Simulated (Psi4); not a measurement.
# wB97X-V/6-31G(d) (spherical functions) run of SF6 (sulfur hexafluoride)

Aim: the vertical ionisation energy of SF6 (sulfur hexafluoride) at wB97X-V/6-31G* (spherical functions), from 2 runs. 

Program for the calculation: Psi4 1.11.

**Experimental background.**

The fluorine K-edge absorption of SF₆ gas was measured by photoion yield, with the photon energy calibrated against the Kγ line of helium-like oxygen. The first resonance, a₁g, lies at 688.448 ± 0.06 eV [1]. Earlier measurements tabulated with it fall within about 0.6 eV on either side [1]. Further peaks follow at 692.082, 694.217 and 696.296 eV, each ± 0.06 eV [1], and a t₂g resonance at 699.446 eV [3]. The middle three are blends, so each maximum is better compared with a simulated band than with a single transition. The accompanying TDDFT spectrum was shifted to match the first resonance [3], and therefore does not test its absolute energy.

For F 1s ionisation, an earlier XPS value of 694.6 eV is quoted beside an edge energy about 2.4 eV higher from the calibrated work [1]. The XPS value is the closer to the usual figure of about 695 eV. If it holds, the 696.296 eV peak lies above the threshold.

Hard X-ray photoelectron spectra of the gas show states with two 1s holes and one electron promoted to an empty valence orbital. Relative to the neutral ground state, the fluorine peaks lie near 1478.5 and 1485.0 eV, and the sulphur peak near 5168.5 eV with a shoulder near 5171.0 eV, all ± 0.7 eV [4]. Relativity raises the sulphur energies appreciably, so a calculation must include it.

Potassium-ion energy loss in K + SF₆ collisions gives vertical electron affinities of −2.77 ± 0.14 and −6.33 ± 0.10 eV from fitted peaks [2]. The second is related to a dissociative attachment resonance near 5.4 eV that yields F⁻, a mismatch of 0.9 eV being considered acceptable [2].

A weak feature at lower energy loss gives 0.95 ± 0.11 eV, attributed to intact SF₆⁻ and found to agree with earlier adiabatic affinities [2]. Its reading as a vertical affinity is doubtful, because the S–F bonds lengthen markedly on attachment. An earlier adiabatic value of 0.32 ± 0.15 eV at 0 K, also quoted there [2], is far below the usual value of about 1.0 eV.

Sources

[1] "A new benchmark of soft X-ray transition energies of Ne, CO2, and SF6: paving a pathway towards ppm accuracy" (2022, doi:10.1140/epjd/s10053-022-00355-0)
[2] "SF6 Negative Ion Formation in Charge Transfer Experiments" (2024, doi:10.3390/molecules29174118)
[3] "A new benchmark of soft X-ray transition energies of Ne, CO$_2$, and SF$_6$: paving a pathway towards ppm accuracy" (2022, arXiv:2203.03725)
[4] "Cationic double K-hole pre-edge states of CS2 and SF6" (2017, doi:10.1038/s41598-017-13607-6)

The runs below aren't set against these values.

## Step 1: The structure to begin with

SF6: 7 atoms, total charge 0, spin state singlet. As SMILES, `FS(F)(F)(F)(F)F`. Geometry: relaxed at PBE0-D4/def2-TZVP.

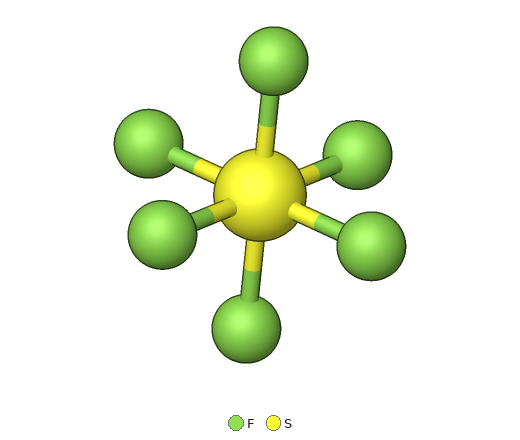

The structure, seen from a chosen angle (fluorine green, sulfur yellow).

## Step 2: A single-point energy at wB97X-V/6-31G(d) (spherical functions)

f6s.py

```python
import psi4

psi4.set_memory('2200 MB')
psi4.set_num_threads(1)
psi4.core.set_output_file('run.log', False)

molecule = psi4.geometry("""
0 1
F
S 1 1.565178
F 2 1.565184 1 90.00069
F 2 1.565188 1 89.99998 3 179.99764
F 2 1.565185 3 90.00017 1 179.99772
F 2 1.565187 1 89.99809 4 90.0014
F 2 1.56518 1 90.00085 6 179.99927
symmetry c1
""")

psi4.set_options({
    'puream': True,
    'e_convergence': 1e-09,
    'd_convergence': 1e-08,
    'scf_type': 'pk',
    'dft_radial_points': 99,
    'dft_spherical_points': 590,
})

e = psi4.energy("wb97x-v/6-31G*")
print(f'wb97x-v/6-31G* energy: {e:.10f} Eh')
```

On the command line:

```
$ python f6s.py
```

run.log:

```text
[...]
  Running in c1 symmetry.
[...]
  Nuclear repulsion =  565.564144245672878
[...]
  Multiplicity = 1
[...]
  Nalpha       = 35
  Nbeta        = 35
[...]
    Number of basis functions: 102
[...]
   @RKS iter   1:  -996.55565133493667    6.92579e-01   8.61506e-03 ADIIS/DIIS
[...]
   @RKS iter  10:  -996.84207385684078   -1.01181e-11   3.13177e-09 DIIS
[...]
    Orbital Energies [Eh]
    ---------------------
    Doubly Occupied:
       1A    -89.331520     2A    -24.835516     3A    -24.835500
       4A    -24.835499     5A    -24.835491     6A    -24.835444
       7A    -24.835438     8A     -8.438867     9A     -6.397483
      10A     -6.397482    11A     -6.397482    12A     -1.544270
      13A     -1.413658    14A     -1.413657    15A     -1.413653
      16A     -1.358795    17A     -1.358792    18A     -0.937816
      19A     -0.785451    20A     -0.785450    21A     -0.785448
      22A     -0.676207    23A     -0.676207    24A     -0.676205
      25A     -0.629466    26A     -0.629463    27A     -0.578706
      28A     -0.578704    29A     -0.578703    30A     -0.576721
      31A     -0.576717    32A     -0.576716    33A     -0.533039
      34A     -0.533038    35A     -0.533037
[...]
  @RKS Final Energy:  -996.84207385684078
   => Energetics <=
    Nuclear Repulsion Energy =            565.5641442456728782
    One-Electron Energy =               -2508.5880657290394993
    Two-Electron Energy =                1010.8862671536894595
    DFT Exchange-Correlation Energy =     -64.9875143269178182
    Empirical Dispersion Energy =           0.0000000000000000
    VV10 Nonlocal Energy =                  0.2830947997542123
    Total Energy =                       -996.8420738568407842
[...]
 Multipole Moments:
 ------------------------------------------------------------------------------------
     Multipole            Electronic (a.u.)      Nuclear  (a.u.)        Total (a.u.)
 ------------------------------------------------------------------------------------
 L = 1.  Multiply by 2.5417464519 to convert [e a0] to [Debye]
 Dipole X            :          0.0000087            0.0000010            0.0000097
 Dipole Y            :         -0.0000075           -0.0000016           -0.0000090
 Dipole Z            :         -0.0000043            0.0000008           -0.0000036
 Magnitude           :                                                    0.0000138
[...]
```

Standard output:

```text
wb97x-v/6-31G* energy: -996.8420738568 Eh
```

It took 53 s on 1 thread of AMD EPYC 9R45 (Zen 5), shared host; peak memory 1 GiB.

## Step 3: The doublet cation, same level

input.json

```json
{
  "schema_name": "qcschema_input",
  "schema_version": 1,
  "molecule": {
    "schema_name": "qcschema_molecule",
    "schema_version": 2,
    "symbols": ["F", "S", "F", "F", "F", "F", "F"],
    "geometry": [-1.06966058, -2.47249876, 1.22102764, 0.0, 0.0, 0.0, 2.20085063, 0.02367827, 1.97587874, -2.20077504, -0.02371606, -1.97597322, 1.06956609, 2.47257435, -1.22098984, -1.66156059, 1.62304797, 1.8312202, 1.66156059, -1.62308577, -1.83116351],
    "molecular_charge": 1,
    "molecular_multiplicity": 2,
    "fix_symmetry": "c1",
    "fix_com": true,
    "fix_orientation": true
  },
  "driver": "energy",
  "model": {
    "method": "wb97x-v",
    "basis": "6-31G*"
  },
  "keywords": {
    "reference": "uks",
    "puream": true,
    "e_convergence": 1e-09,
    "d_convergence": 1e-08,
    "scf_type": "pk",
    "dft_radial_points": 99,
    "dft_spherical_points": 590,
    "maxiter": 100
  }
}
```

On the command line:

```
$ psi4 --qcschema input.json -n 1 --memory 2200MB
```

stdout:

```text
[...]
  Running in c1 symmetry.
[...]
  Nuclear repulsion =  565.564094729426415
[...]
  Multiplicity = 2
[...]
  Nalpha       = 35
  Nbeta        = 34
[...]
    Number of basis functions: 102
[...]
   @UKS iter   1:  -996.00379011877055    1.24444e+00   8.17501e-03 ADIIS/DIIS
[...]
   @UKS iter  51:  -996.28843770520484   -8.64020e-12   3.15614e-09 DIIS
[...]
   @S^2 Observed:                7.534410495E-01
[...]
    Orbital Energies [Eh]
    ---------------------
    Alpha Occupied:
       1A    -89.612878     2A    -25.167202     3A    -25.167172
       4A    -25.132431     5A    -25.132426     6A    -25.132417
       7A    -25.132371     8A     -8.721869     9A     -6.681201
      10A     -6.679873    11A     -6.679851    12A     -1.838717
      13A     -1.727696    14A     -1.700022    15A     -1.699813
      16A     -1.664396    17A     -1.645140    18A     -1.221641
      19A     -1.082125    20A     -1.065860    21A     -1.063329
      22A     -0.982770    23A     -0.970521    24A     -0.951831
      25A     -0.923736    26A     -0.905171    27A     -0.898970
      28A     -0.878503    29A     -0.871028    30A     -0.867615
      31A     -0.854418    32A     -0.854285    33A     -0.843351
      34A     -0.832801    35A     -0.811959
[...]
  @UKS Final Energy:  -996.28843770520484
   => Energetics <=
    Nuclear Repulsion Energy =            565.5640947294264151
    One-Electron Energy =               -2488.4120264243638303
    Two-Electron Energy =                 990.9277563527291477
    DFT Exchange-Correlation Energy =     -64.6484972906602309
    Empirical Dispersion Energy =           0.0000000000000000
    VV10 Nonlocal Energy =                  0.2802349276635903
    Total Energy =                       -996.2884377052048421
  UHF NO Occupations:
  HONO-2 :   33  A 1.9996735
  HONO-1 :   34  A 1.9992423
[...]
 Multipole Moments:
 ------------------------------------------------------------------------------------
     Multipole            Electronic (a.u.)      Nuclear  (a.u.)        Total (a.u.)
 ------------------------------------------------------------------------------------
 L = 1.  Multiply by 2.5417464519 to convert [e a0] to [Debye]
 Dipole X            :          0.0001156           -0.0001701           -0.0000545
 Dipole Y            :          0.0000354           -0.0000000            0.0000354
 Dipole Z            :          0.0000252            0.0000001            0.0000253
 Magnitude           :                                                    0.0000697
[...]
```

The result, in JSON:

```text
{
 "driver": "energy",
 "model": {
  "method": "wb97x-v",
  "basis": "6-31G*"
 },
 "success": true,
 "return_result": -996.2884377052048,
 "properties": {
  "calcinfo_nbasis": 102,
  "calcinfo_nmo": 102,
  "calcinfo_nalpha": 35,
  "calcinfo_nbeta": 34,
  "calcinfo_natom": 7,
  "nuclear_repulsion_energy": 565.5640947294264,
  "return_energy": -996.2884377052048,
  "scf_one_electron_energy": -2488.412026424364,
  "scf_two_electron_energy": 990.9277563527291,
  "scf_vv10_energy": 0.28023492766359026,
  "scf_xc_energy": -64.64849729066023,
  "scf_dipole_moment": [-5.447778528838709e-05, 3.5391241021087705e-05, 2.5256154946751153e-05],
  "scf_total_energy": -996.2884377052048,
  "scf_iterations": 51
 }
}
```

Wall time 4.4 min (1 thread of AMD EPYC 9R45 (Zen 5), shared host); peak memory 1 GiB.

## Step 4: Outcome

At wB97X-V/6-31G* (spherical functions):

```
                                          quantity          value
                         singlet SF6: total energy  -996.84207 Eh
                        singlet SF6: dipole moment         0.00 D
                          singlet SF6: HOMO energy      -14.50 eV
                          singlet SF6: LUMO energy        1.79 eV
                        singlet SF6: HOMO–LUMO gap       16.29 eV
                      doublet cation: total energy  -996.28844 Eh
doublet cation: HOMO energy (highest over α and β)      -21.95 eV
 doublet cation: LUMO energy (lowest over α and β)      -15.62 eV
                              doublet cation: ⟨S²⟩          0.753
vertical ionisation energy (to the doublet cation)      15.065 eV
```

In words: Removing an electron at fixed nuclei costs 15.07 eV (1454 kJ/mol). The negative HOMO energy of the first species, 14.50 eV, lies 0.56 eV below that difference.
